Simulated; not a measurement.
# NaAsF6 (R-3): S_F, q = 0

Aim: the structure, spin and electronic states of S_F in NaAsF6 (R-3) with charge 0. The model is a cell of 64 host atoms with 1 F taken out and 1 S put in.

Calculated with an electronic-structure code; plane-wave PAW DFT, PBEsol; relaxation and single points of a defect supercell.

### 1. The structure

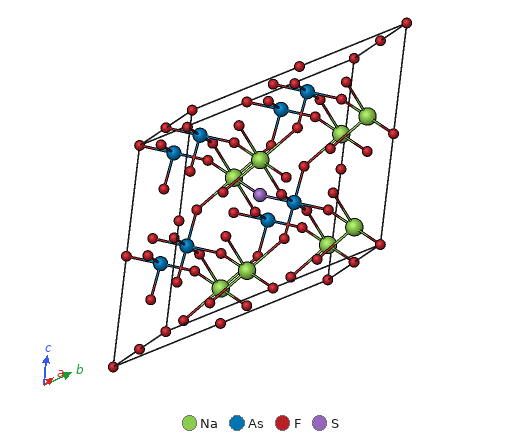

The starting structure, seen slightly off an axis (sodium green, arsenic blue, fluorine red, sulfur purple). Bonds to atoms that aren't drawn are left out. Some periodic images of atoms are drawn too.

The cell holds 64 atoms: 8 Na, 8 As, 47 F and 1 S. Its edges and angles: a = 11.316 Å, b = 11.316 Å, c = 11.316 Å, α = 56.8°, β = 56.8°, γ = 56.8°. It derives from NaAsF6 (space group R-3). Nearest the centre at fractional (0.448, 0.341, 0.605): S12 at 0.00 Å, As58 at 1.75 Å, Na9 at 2.32 Å, F21 at 2.47 Å, F35 at 2.47 Å, F30 at 2.48 Å, F48 at 2.48 Å, F47 at 3.26 Å.

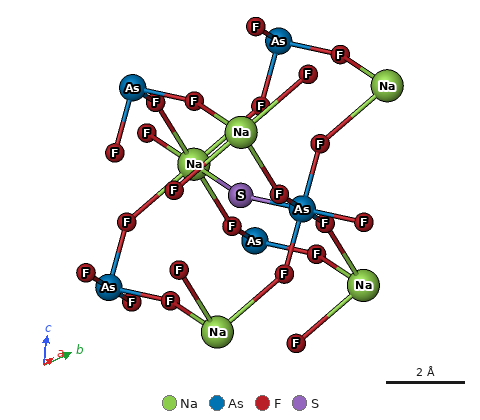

The atoms within 5 Å of the centre.

Coordinates:

```xyz
64
Lattice="5.3804 3.1064 9.4577 -5.3804 3.1064 9.4577 0.0000 -6.2128 9.4577" Properties=species:S:1:pos:R:3 pbc="T T T"
Na    0.0000    0.0000    7.0933
As    0.0000    0.0000    0.0000
F    -1.8469   -0.3999    8.4471
F     0.5771    1.7994    8.4471
F     1.2698   -1.3995    8.4471
F     1.8469    0.3999    5.7396
F    -0.5771   -1.7994    5.7396
F    -1.2698    1.3995    5.7396
Na    0.0000   -3.1064   11.8222
As    0.0000   -3.1064    4.7289
F    -1.8469   -3.5063   13.1759
S     0.5771   -1.3070   13.1759
F     1.2698   -4.5059   13.1759
F     1.8469   -2.7065   10.4684
F    -0.5771   -4.9058   10.4684
F    -1.2698   -1.7069   10.4684
Na   -2.6902    1.5532   11.8222
As   -2.6902    1.5532    4.7289
F    -4.5371    1.1533   13.1759
F    -2.1131    3.3526   13.1759
F    -1.4205    0.1537   13.1759
F    -0.8433    1.9531   10.4684
F    -3.2674   -0.2462   10.4684
F    -3.9600    2.9527   10.4684
Na   -2.6902   -1.5532   16.5510
As   -2.6902   -1.5532    9.4577
F    -4.5371   -1.9531   17.9048
F    -2.1131    0.2462   17.9048
F    -1.4205   -2.9527   17.9048
F    -0.8433   -1.1533   15.1973
F    -3.2674   -3.3526   15.1973
F    -3.9600   -0.1537   15.1973
Na    2.6902    1.5532   11.8222
As    2.6902    1.5532    4.7289
F     0.8433    1.1533   13.1759
F     3.2674    3.3526   13.1759
F     3.9600    0.1537   13.1759
F     4.5371    1.9531   10.4684
F     2.1131   -0.2462   10.4684
F     1.4205    2.9527   10.4684
Na    2.6902   -1.5532   16.5510
As    2.6902   -1.5532    9.4577
F     0.8433   -1.9531   17.9048
F     3.2674    0.2462   17.9048
F     3.9600   -2.9527   17.9048
F     4.5371   -1.1533   15.1973
F     2.1131   -3.3526   15.1973
F     1.4205   -0.1537   15.1973
Na    0.0000    3.1064   16.5510
As    0.0000    3.1064    9.4577
F    -1.8469    2.7065   17.9048
F     0.5771    4.9058   17.9048
F     1.2698    1.7069   17.9048
F     1.8469    3.5063   15.1973
F    -0.5771    1.3070   15.1973
F    -1.2698    4.5059   15.1973
Na    0.0000    0.0000   21.2799
As    0.0000    0.0000   14.1866
F    -1.8469   -0.3999   22.6337
F     0.5771    1.7994   22.6337
F     1.2698   -1.3995   22.6337
F     1.8469    0.3999   19.9262
F    -0.5771   -1.7994   19.9262
F    -1.2698    1.3995   19.9262
```

The host's dielectric constants go in as inputs: 1.84 for the electrons alone, (3.75, 3.75, 3.97) with the ions, from a response run on this crystal (DFPT, PBEsol) at that run's own cell.

The cell's shortest repeat is 10.8 Å.

The run is spin-polarised, with the moment locked to 1 μB.

### 2. Relaxing the atoms, PBEsol

Each atom starts 0.05 Å or so off its site in a random direction. Forces are taken at one point at (¼, ¼, ¼). The electron count is odd, so at least one spin is unpaired; this run locks the moment at 1 μB.

Input file q0_M1.relax/input.yaml:

```yaml
crystal:
  lattice:
    - [2.69022028, 1.5531994, 4.72887129]
    - [-2.69022028, 1.5531994, 4.72887129]
    - [0.0, -3.10639881, 4.72887129]
  atoms:
    - { symbol: Na, position: [0.5, 0.5, 0.5] }
    - { symbol: As, position: [0.0, 0.0, 0.0] }
    - { symbol: F, position: [0.20925156, 0.895778, 0.68124526] }
    - { symbol: F, position: [0.895778, 0.68124526, 0.20925156] }
    - { symbol: F, position: [0.68124526, 0.20925156, 0.895778] }
    - { symbol: F, position: [0.79074844, 0.104222, 0.31875474] }
    - { symbol: F, position: [0.104222, 0.31875474, 0.79074844] }
    - { symbol: F, position: [0.31875474, 0.79074844, 0.104222] }
  supercell: [2, 2, 2]
  defects: [{ substitution: { at: 11, symbol: S } }]
basis:
  ecutwfc: 420
  xc_grid: 2
hamiltonian:
  xc: pbesol
kpoints:
  mp_grid: { grid: [1, 1, 1], shift: [0.25, 0.25, 0.25] }
magnetization:
  spin_polarized: true
  initial_magnetization: 1
  spin_locking: { lock_magnetization: hard }
scf:
  occupations: { method: fixed }
  max_iter: 100
output:
  forces: true
  charged_corrections: { epsilon: 1.84, static_epsilon: [3.75, 3.75, 3.97] }
relax:
  f_tol: 0.02
  max_steps: 80
  random_displacement: { amplitude: 0.05, seed: 3910 }
checkpoint:
  write: "../q0_M1.relax.run"
  compress: false
  write_wavefunctions: true
  write_every: 100000
```

Run with:

```bash
dft run input.yaml --threads 4 --pin off --max-ram 7536MiB --backend cpu --events-out ev --progress --plain --runs-dir out
```

Numbers of over 12 decimals in the logs are rounded to 6 here.

Output:

```text
[... repeated set-up lines and file paths are left out, and long positions are rounded to six places ...]
Engine: dft, aarch64-unknown-linux-gnu
Pseudopotentials: kind: paw
Pseudopotential: Na, paw, valence charge 9, recommended cutoff 420 eV (normal), Na.paw
Pseudopotential: As, paw, valence charge 15, recommended cutoff 420 eV (normal), As.paw
Pseudopotential: F, paw, valence charge 7, recommended cutoff 420 eV (normal), F.paw
Pseudopotential: S, paw, valence charge 6, recommended cutoff 420 eV (normal), S.paw
Functional definition: PBEsol
  exchange = pbesol_x
  correlation = pbesol_c
Crystal: 64 atoms, lattice volume = 948.449 Å³
Basis set: ecut = 420 eV, 18487 PW (Γ), exchange–correlation on 160×160×160 points (8 copies of the dense FFT grid, shifted against one another)
Bands: 328, of which v1, the nominal top of the filled ones, is band 264 counted from 1 (263 counted from 0)
Symmetry: 1 space group operations
k-points: 1
Non-local potential: Na, projectors of the file, l = 0: 3, l = 1: 2, l = 2: 1
Non-local potential: As, projectors of the file, l = 0: 2, l = 1: 2, l = 2: 3, l = 3: 1
Non-local potential: F, projectors of the file, l = 0: 2, l = 1: 2, l = 2: 1
Non-local potential: S, projectors of the file, l = 0: 2, l = 1: 2, l = 2: 2
PAW form: soft (Blöchl's): semilocal exchange-correlation on the pseudo side does not see the compensation charge
PAW frozen core: Na, regenerated for the run's functional, and the local potential with it (the file was generated under x = pbe(κ = 0.804, μ = 0.219515), c = pbe(β = 0.066725))
PAW frozen core: As, regenerated for the run's functional, and the local potential with it (the file was generated under x = pbe(κ = 0.804, μ = 0.219515), c = pbe(β = 0.066725))
PAW frozen core: F, regenerated for the run's functional, and the local potential with it (the file was generated under x = pbe(κ = 0.804, μ = 0.219515), c = pbe(β = 0.066725))
PAW frozen core: S, regenerated for the run's functional, and the local potential with it (the file was generated under x = pbe(κ = 0.804, μ = 0.219515), c = pbe(β = 0.066725))
PAW one-centre angular grid: Na, 110 points (default); XC on 64 Gauss nodes
PAW one-centre angular grid: As, 590 points (default); XC on 64 Gauss nodes
PAW one-centre angular grid: F, 110 points (default); XC on 64 Gauss nodes
PAW one-centre angular grid: S, 110 points (default); XC on 64 Gauss nodes
Initial density: superposition of atomic densities (chi_scale 0.1, normalization cell, long waves kept (reshape's long-wave potential 0.49 eV rms))
Starting moments: Σ|m| = 1 μB on 64 of 64 sites
Initial wavefunctions: pseudopotential atomic-orbital guess
Functional: x = pbesol(κ = 0.804, μ = 0.123457), c = pbesol(β = 0.046)
SCF iter   1: F=—  HF=-88864.890775 eV  |F-HF|=—  |Δ(HF+E_count)|=         —  Δρ=5.23e-2 (↑4.98e-2 ↓5.23e-2)  dr2=7.90e1  dr2_m=3.24e-1  M=1.000 μB ∫|m|=1.077 μB  β_m=0.30  ethr=3.10e-3  ⟨swp⟩=5.0  Hψ=1986  notcnv=0  defer=124
preconditioner: auto → Resta (q_TF=auto, 2.474 Å⁻¹)  ε∞=2.9  [insulator: Δε(μ)=0.016 eV  Ē_g=17.142 eV  n_scr=258 (ndim 8)  ℏωp=23.6 eV  f_vac=0.232  ε∞_Penn≈2.9]
spin=Collinear: Resta preconditioning applied to the charge; magnetization (m = ρ↑ − ρ↓) channel mixes plain (no charge-response kernel on spin).
SCF iter   2: F=—  HF=-88844.070983 eV  |F-HF|=—  |Δ(HF+E_count)|=    2.08e1  Δρ=3.19e-2 (↑3.07e-2 ↓3.19e-2)  dr2=2.67e1  dr2_m=2.40e-1  M=1.000 μB ∫|m|=1.104 μB  β_m=0.46  ethr=3.10e-3  ⟨swp⟩=3.0  Hψ=1254  notcnv=0  defer=115
SCF iter   3: F=—  HF=-88833.182442 eV  |F-HF|=—  |Δ(HF+E_count)|=    1.09e1  Δρ=1.34e-2 (↑1.27e-2 ↓1.34e-2)  dr2=5.66e0  dr2_m=4.35e-2  M=1.000 μB ∫|m|=1.082 μB  β_m=0.52  ethr=3.10e-3  ⟨swp⟩=2.5  Hψ=1249  notcnv=0  defer=118
SCF iter   4: F=—  HF=-88830.828596 eV  |F-HF|=—  |Δ(HF+E_count)|=    2.35e0  Δρ=4.49e-3 (↑4.49e-3 ↓4.35e-3)  dr2=8.93e-1  dr2_m=1.15e-2  M=1.000 μB ∫|m|=1.104 μB  β_m=0.57  ethr=1.07e-3  ⟨swp⟩=2.0  Hψ=1056  notcnv=0  defer=120
SCF iter   5: F=—  HF=-88830.498330 eV  |F-HF|=—  |Δ(HF+E_count)|=   3.30e-1  Δρ=2.24e-3 (↑1.66e-3 ↓2.24e-3)  dr2=1.70e-1  dr2_m=5.40e-3  M=1.000 μB ∫|m|=1.101 μB  β_m=0.67  ethr=1.70e-4  ⟨swp⟩=2.5  Hψ=867  notcnv=0  defer=125
SCF iter   6: F=—  HF=-88830.477420 eV  |F-HF|=—  |Δ(HF+E_count)|=   2.09e-2  Δρ=1.02e-3 (↑8.23e-4 ↓1.02e-3)  dr2=2.92e-2  dr2_m=9.24e-4  M=1.000 μB ∫|m|=1.088 μB  β_m=0.72  ethr=3.23e-5  ⟨swp⟩=2.0  Hψ=953  notcnv=0  defer=125
SCF iter   7: F=—  HF=-88830.479558 eV  |F-HF|=—  |Δ(HF+E_count)|=   2.14e-3  Δρ=5.22e-4 (↑4.32e-4 ↓5.22e-4)  dr2=7.48e-3  dr2_m=1.38e-4  M=1.000 μB ∫|m|=1.082 μB  β_m=0.67  ethr=5.55e-6  ⟨swp⟩=2.0  Hψ=1129  notcnv=0  defer=125
SCF iter   8: F=—  HF=-88830.479599 eV  |F-HF|=—  |Δ(HF+E_count)|=   4.12e-5  Δρ=2.60e-4 (↑1.35e-4 ↓2.60e-4)  dr2=1.53e-3  dr2_m=9.21e-5  M=1.000 μB ∫|m|=1.079 μB  β_m=0.70  ethr=1.42e-6  ⟨swp⟩=2.0  Hψ=967  notcnv=0  defer=123
SCF iter   9: F=—  HF=-88830.479799 eV  |F-HF|=—  |Δ(HF+E_count)|=   2.00e-4  Δρ=9.89e-5 (↑8.55e-5 ↓9.89e-5)  dr2=3.50e-4  dr2_m=3.86e-6  M=1.000 μB ∫|m|=1.078 μB  β_m=0.72  ethr=2.91e-7  ⟨swp⟩=2.0  Hψ=947  notcnv=0  defer=125
SCF iter  10: F=—  HF=-88830.479833 eV  |F-HF|=—  |Δ(HF+E_count)|=   3.41e-5  Δρ=6.21e-5 (↑3.62e-5 ↓6.21e-5)  dr2=7.37e-5  dr2_m=4.88e-6  M=1.000 μB ∫|m|=1.078 μB  β_m=0.71  ethr=6.63e-8  ⟨swp⟩=2.0  Hψ=963  notcnv=0  defer=125
SCF iter  11: F=—  HF=-88830.479827 eV  |F-HF|=—  |Δ(HF+E_count)|=   6.38e-6  Δρ=1.90e-5 (↑1.65e-5 ↓1.90e-5)  dr2=9.44e-6  dr2_m=3.23e-7  M=1.000 μB ∫|m|=1.078 μB  β_m=0.75  ethr=1.90e-9  ⟨swp⟩=2.0  Hψ=2218  notcnv=0
SCF iter  12: F=—  HF=-88830.479829 eV  |F-HF|=—  |Δ(HF+E_count)|=   2.32e-6  Δρ=1.18e-5 (↑8.77e-6 ↓1.18e-5)  dr2=3.01e-6  dr2_m=1.37e-7  M=1.000 μB ∫|m|=1.078 μB  β_m=0.73  ethr=1.79e-9  ⟨swp⟩=3.5  Hψ=1704  notcnv=0
SCF iter  13: F=-88830.479829 eV  HF=-88830.479829 eV  |F-HF|=7.97e-8  |Δ(HF+E_count)|=   2.70e-7  Δρ=5.15e-6 (↑3.95e-6 ↓5.15e-6)  dr2=5.60e-7  dr2_m=2.47e-8  M=1.000 μB ∫|m|=1.078 μB  ethr=5.70e-10  ⟨swp⟩=3.0  Hψ=1690  notcnv=0
SCF 1 converged in 13 iterations: F = -88830.479829 eV  dr2 = 5.60e-7
  greatest PAW one-centre occupation: 1.000 electrons in one spin orbital (limit 2), on the As atom at site 33 (counted from 0), in its partial waves of l = 2
relax step   1: F+E_penalty+E_count = -88830.47982923 eV  Δ(F+E_penalty+E_count) = +0.000e0 eV  max|allowed force component| = 8.969e0 eV/Å  Δτ_max = 0.0000 Å  (13 SCF iters, dr2 threshold 1.00e-5 eV, accepted)
[... the SCF cycles and remarks between the steps are left out from here to the last step ...]
relax step   2: F+E_penalty+E_count = -88833.21125368 eV  Δ(F+E_penalty+E_count) = -2.731e0 eV  max|allowed force component| = 2.523e0 eV/Å  Δτ_max = 0.1978 Å  (8 SCF iters, dr2 threshold 1.00e-4 eV, accepted)
relax step   3: F+E_penalty+E_count = -88834.28321798 eV  Δ(F+E_penalty+E_count) = -1.072e0 eV  max|allowed force component| = 6.693e-1 eV/Å  Δτ_max = 0.1948 Å  (8 SCF iters, dr2 threshold 1.00e-4 eV, accepted)
relax step   4: F+E_penalty+E_count = -88834.46535489 eV  Δ(F+E_penalty+E_count) = -1.821e-1 eV  max|allowed force component| = 2.863e-1 eV/Å  Δτ_max = 0.2000 Å  (8 SCF iters, dr2 threshold 3.15e-5 eV, accepted)
relax step   5: F+E_penalty+E_count = -88834.53928941 eV  Δ(F+E_penalty+E_count) = -7.393e-2 eV  max|allowed force component| = 9.111e-2 eV/Å  Δτ_max = 0.1373 Å  (9 SCF iters, dr2 threshold 5.77e-6 eV, accepted)
relax step   6: F+E_penalty+E_count = -88834.53630818 eV  Δ(F+E_penalty+E_count) = +2.981e-3 eV  max|allowed force component| = 1.989e-1 eV/Å  Δτ_max = 0.0573 Å  (9 SCF iters, dr2 threshold 8.41e-7 eV, rejected (line search))
relax step   7: F+E_penalty+E_count = -88834.54893368 eV  Δ(F+E_penalty+E_count) = -9.644e-3 eV  max|allowed force component| = 1.251e-2 eV/Å  Δτ_max = 0.0278 Å  (9 SCF iters, accepted)
SCF iter   1: F=—  HF=-88834.554766 eV  |F-HF|=—  |Δ(HF+E_count)|=         —  Δρ=1.66e-3 (↑1.66e-3 ↓1.66e-3)  dr2=2.19e-2  dr2_m=1.09e-4  M=1.000 μB ∫|m|=1.080 μB  β_m=0.30  ethr=5.63e-5  ⟨swp⟩=5.0  Hψ=1334  notcnv=0  defer=125
SCF iter   2: F=—  HF=-88834.551960 eV  |F-HF|=—  |Δ(HF+E_count)|=   2.81e-3  Δρ=1.14e-3 (↑1.14e-3 ↓1.14e-3)  dr2=1.01e-2  dr2_m=5.64e-5  M=1.000 μB ∫|m|=1.080 μB  β_m=0.60  ethr=4.16e-6  ⟨swp⟩=1.5  Hψ=705  notcnv=0  defer=125
SCF iter   3: F=—  HF=-88834.550389 eV  |F-HF|=—  |Δ(HF+E_count)|=   1.57e-3  Δρ=1.23e-4 (↑1.22e-4 ↓1.23e-4)  dr2=2.55e-4  dr2_m=1.51e-6  M=1.000 μB ∫|m|=1.080 μB  β_m=0.60  ethr=1.91e-6  ⟨swp⟩=2.0  Hψ=1055  notcnv=0  defer=125
SCF iter   4: F=—  HF=-88834.550381 eV  |F-HF|=—  |Δ(HF+E_count)|=   8.01e-6  Δρ=4.05e-5 (↑3.94e-5 ↓4.05e-5)  dr2=3.74e-5  dr2_m=4.20e-7  M=1.000 μB ∫|m|=1.079 μB  β_m=0.69  ethr=4.84e-8  ⟨swp⟩=2.0  Hψ=965  notcnv=0  defer=112
SCF iter   5: F=—  HF=-88834.550544 eV  |F-HF|=—  |Δ(HF+E_count)|=   1.63e-4  Δρ=1.25e-5 (↑1.09e-5 ↓1.25e-5)  dr2=4.08e-6  dr2_m=1.14e-7  M=1.000 μB ∫|m|=1.079 μB  β_m=0.75  ethr=7.09e-9  ⟨swp⟩=2.5  Hψ=968  notcnv=0  defer=112
SCF iter   6: F=—  HF=-88834.550545 eV  |F-HF|=—  |Δ(HF+E_count)|=   6.37e-7  Δρ=7.13e-6 (↑6.59e-6 ↓7.13e-6)  dr2=1.16e-6  dr2_m=2.69e-8  M=1.000 μB ∫|m|=1.079 μB  β_m=0.67  ethr=7.74e-10  ⟨swp⟩=2.0  Hψ=973  notcnv=0  defer=112
iter 7 did not close the SCF: its close was put off for a magnetic moment that had not settled (scf_convergence_deferred on its scf_iter line)
SCF iter   7: F=-88834.550545 eV  HF=-88834.550545 eV  |F-HF|=3.62e-8  |Δ(HF+E_count)|=   1.01e-7  Δρ=2.47e-6 (↑1.32e-6 ↓2.47e-6)  dr2=9.50e-8  dr2_m=1.37e-8  M=1.000 μB ∫|m|=1.079 μB  β_m=0.83  ethr=1.90e-11  ⟨swp⟩=2.0  Hψ=2152  notcnv=0
iter 8 did not close the SCF: its close was put off for a magnetic moment that had not settled (scf_convergence_deferred on its scf_iter line)
SCF iter   8: F=-88834.550545 eV  HF=-88834.550545 eV  |F-HF|=3.80e-9  |Δ(HF+E_count)|=   6.47e-8  Δρ=9.98e-7 (↑6.66e-7 ↓9.98e-7)  dr2=1.52e-8  dr2_m=1.98e-9  M=1.000 μB ∫|m|=1.079 μB  β_m=0.86  ethr=1.80e-11  ⟨swp⟩=2.0  Hψ=1782  notcnv=0
SCF iter   9: F=-88834.550545 eV  HF=-88834.550545 eV  |F-HF|=6.23e-9  |Δ(HF+E_count)|=   5.05e-9  Δρ=7.29e-7 (↑5.56e-7 ↓7.29e-7)  dr2=9.29e-9  dr2_m=5.53e-10  M=1.000 μB ∫|m|=1.079 μB  ethr=2.89e-12  ⟨swp⟩=1.0  Hψ=1709  notcnv=0
SCF 8 converged in 9 iterations: F = -88834.550545 eV  dr2 = 9.29e-9
relax step   8: F+E_penalty+E_count = -88834.55054475 eV  Δ(F+E_penalty+E_count) = -1.611e-3 eV  max|allowed force component| = 1.522e-2 eV/Å  Δτ_max = 0.0233 Å  (9 SCF iters, accepted)
NSCF: frozen V_eff on 1 k-points
the band table was solved once a step of the walk had ended and its energy, with any forces and stress, was formed, with the checks that follow a solve (2676 applications of the Hamiltonian). They found nothing against the state; [...]
SCF converged after 9 iterations
Stability checked in part: among states of this total moment the steps that led to this state did not find it unstable. No probe was made; neither looks for a lower state of another moment (fixed_total_moment; see scf.lower_state_search)
Magnetization: 1.0000 μB (264.0000 up, 263.0000 down)
Absolute magnetization: 1.0786 μB (∫|ρ↑−ρ↓|, with the PAW one-centre terms)
Spin contamination: 0.0037 ħ² per cell (⟨S²⟩ above its minimum at these occupations)
Per-site moments (μB) at R_I (Å): [(9.626643056389639e-7, 0.952741), (1.133369530287434e-6, 0.720099), (1.2564078203939652e-5, 0.721843), [... 61 left out ...]
Free energy (F): -88834.550545 eV
Harris-Foulkes:  -88834.550545 eV  (|F-HF|=6.23e-9)
Internal energy: -88834.550545 eV  (E = F + TS)
E sigma→0 (E₀):  -88834.550545 eV
Fermi energy:    1.747419 (↑ 1.415700, ↓ 1.747419) eV
--- Per-component energies (eV) ---
  E_band       = -7417.929828
  E_kinetic    = 11584.768364
  E_local      = -67088.935086  (includes V_loc(G=0)·N_el)
  E_nonlocal   = -851.295279
  E_hartree    = 28237.228160
  E_xc         = -4695.304188
  E_vxc        = -5844.739132  (∫ρ·V_xc dr)
  E_paw        = -26138.172713  (= ΣΔE_a)
  E_vpaw       = -1692.280742  (= ΣTr[D̂ρ^β])
  E_aug_tail   = 0.095638  (compensation charges beyond the density's cutoff)
  E_ewald      = -29893.161173
  E_core_change = 10.225733  (= ΣΔE_core)
  E_smearing   = -0.000000  (= −TS)
  E_closure    = -0.000000  (closes the sum)
  Σ components = -88834.550545   (vs F -88834.550545, Δ=0.00e0)
--- Forces (eV/Å), atoms counted from 1 ---
  atom   1  Na     0.00134060    -0.00108183     0.00086580
  atom   2  As     0.00700515    -0.00078654    -0.00067049
  [... 6 atoms left out ...]
  atom   9  Na     0.00050521    -0.00001966     0.00071602
  [... 1 atom left out ...]
  atom  11  F     -0.00048964    -0.00060701     0.00359664
  atom  12  S     -0.00400571     0.00390181     0.01075013
  atom  13  F     -0.00552604     0.00285520    -0.00123567
  [... 7 atoms left out ...]
  atom  21  F      0.00194824    -0.00341826     0.00116725
  [... 8 atoms left out ...]
  atom  30  F      0.00181753     0.00074650    -0.00709294
  [... 4 atoms left out ...]
  atom  35  F      0.00239211    -0.00351497    -0.00574237
  [... 11 atoms left out ...]
  atom  47  F      0.00030051     0.00222979    -0.00101645
  atom  48  F     -0.00215779    -0.00493470    -0.00502586
  [... 9 atoms left out ...]
  atom  58  As     0.00417429     0.01028626     0.00987399
  [... 6 atoms left out ...]
  max |Σ_I F_I| component: 2.44e-5 eV/Å
--- Band table (eV) ---
  k-point 0 ↑: bands = ["-47.4026", "-47.3917", "-47.3890", "-47.3839", [... 320 left out ...] "13.5771", "13.7143", "13.7474", "13.8189"]
  k-point 0 ↓: bands = ["-47.4026", "-47.3916", "-47.3890", "-47.3844", [... 320 left out ...] "13.6438", "13.7318", "13.7817", "13.8403"]
--- Relaxed structure (8 steps of the walk, 7 accepted, 0 SCFs on fresh bases) ---
  F+E_penalty+E_count = -88834.55054475 eV   max|allowed force component| = 1.522e-2 eV/Å
  atoms:
    - { symbol: Na, position: [0.249112, 0.255282, 0.247664] }
    - { symbol: As, position: [-0.013378, -0.005025, 0.009750] }
    [... 6 atoms left out ...]
    - { symbol: Na, position: [0.216118, 0.248088, 0.770956] }
    [... 1 atom left out ...]
    - { symbol: F, position: [0.102810, 0.454742, 0.837567] }
    - { symbol: S, position: [0.501034, 0.273977, 0.611171] }
    - { symbol: F, position: [0.337491, 0.101441, 0.952257] }
    [... 7 atoms left out ...]
    - { symbol: F, position: [0.347638, 0.591672, 0.447178] }
    [... 8 atoms left out ...]
    - { symbol: F, position: [0.400458, 0.549152, 0.659483] }
    [... 4 atoms left out ...]
    - { symbol: F, position: [0.623666, 0.467654, 0.319058] }
    [... 11 atoms left out ...]
    - { symbol: F, position: [0.549248, 0.160622, 0.893015] }
    - { symbol: F, position: [0.677909, 0.433163, 0.529829] }
    [... 9 atoms left out ...]
    - { symbol: As, position: [0.511970, 0.503909, 0.492198] }
    [... 6 atoms left out ...]
```

Elapsed: 5.1 min, on 4 threads of Arm Neoverse V1, shared host; peak memory 3.5 GiB; 20 min of CPU time.

(Part 1 of 2 ends here.)

[Logs are printed without paths, hosts, clocks, repeated set-up lines and the standing remarks that a program may print on its own settings, such as how far it seeks lower states.]

[Hosts, paths, dates, database ids (printed as entryN), source tags and the programs' standing remarks are cut or masked in the printed files.]

[A defect's name tells the site on which it was built; relaxed atoms can leave that site.]

[For some hosts the program warned that the k-mesh of the response run may be too coarse for force constants and the static dielectric constant; such warnings are not shown here.]
